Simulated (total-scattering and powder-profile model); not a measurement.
# LiF: G(r) from the crystal structure

Griceite (LiF) (space group Fm3̄m, No. 225), with a = 4.028 Å. Total scattering of X-rays by this structure would give the G(r) below, computed and cut at Q = 20 Å⁻¹.

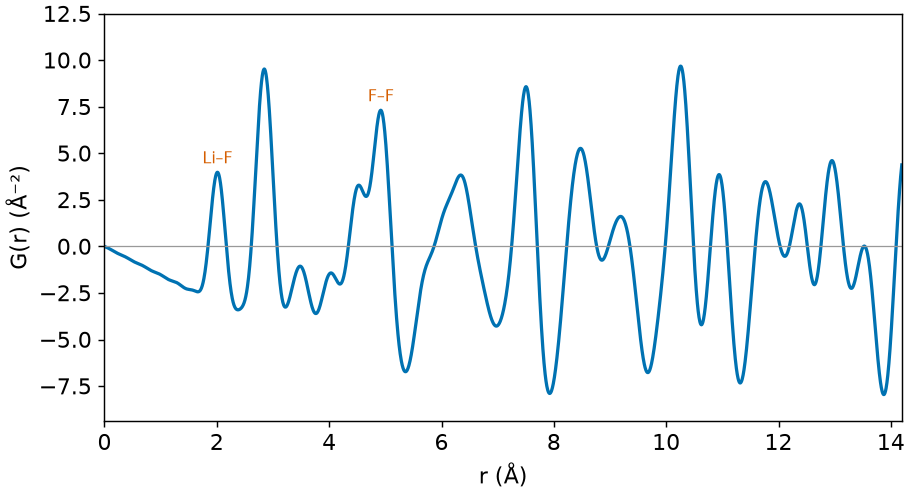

The first peak, at 2.01 Å, comes from Li–F pairs: in the structure Li has six F neighbours at 2.01 Å. Next come F–F pairs at 2.85 Å and Li–Li pairs at 2.85 Å. With X-rays a pair counts by the product of its electrons: F–F weighs 9.0 times as much as Li–Li. Below the first distance there are no pairs, so G(r) falls along −4πρ₀r, here with ρ₀ = 0.122 atoms/Å³; the ripples on that line and between the peaks come from the cut at Q = 20 Å⁻¹.
